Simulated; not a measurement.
# Ti: phonon dispersion

Ti (space group Fm3̄m, No. 225), with a = 4.056 Å. The plot shows phonons computed with PBEsol from force constants that density-functional perturbation theory gave on 4 × 4 × 4 wavevectors (a plane-wave cutoff of 420 eV and 16 × 16 × 16 k-points), at the computed lattice constants. The density of states is smoothed a little.

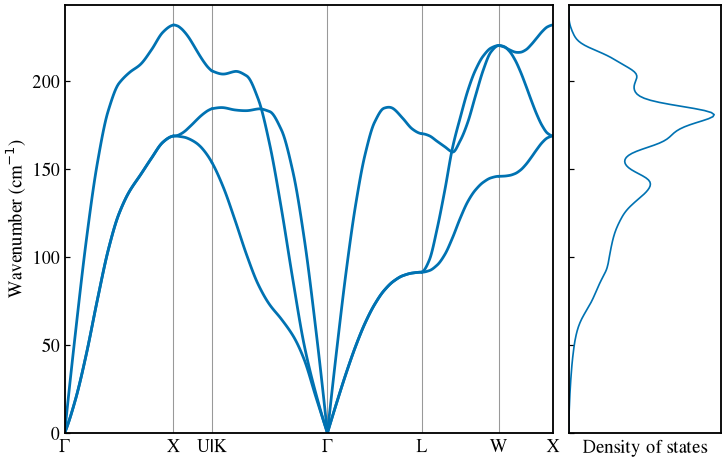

**What is the highest frequency on the path, in cm⁻¹ and in THz?** 232 cm⁻¹, which is 6.95 THz.

**How many atoms does the primitive cell hold, judging by the number of branches?** One: there are 3 branches, three for each atom.

**Which of the acoustic branches coincide along a line from Γ?** Along Γ–X, for example, the two lowest branches coincide: they are the transverse acoustic pair, which reaches 169 cm⁻¹ at X.

Ti normally takes another structure (P6₃/mmc).

The underlying crystal structure is not the ambient form of Ti, or its cell was measured under non-ambient conditions.

Measured cost: 53 s on 4 threads of Arm Neoverse V2, shared host (DFPT phonons, PBEsol, Ti, 1 atom, k-mesh 16×16×16, cutoff 420 eV, q-mesh 4×4×4).
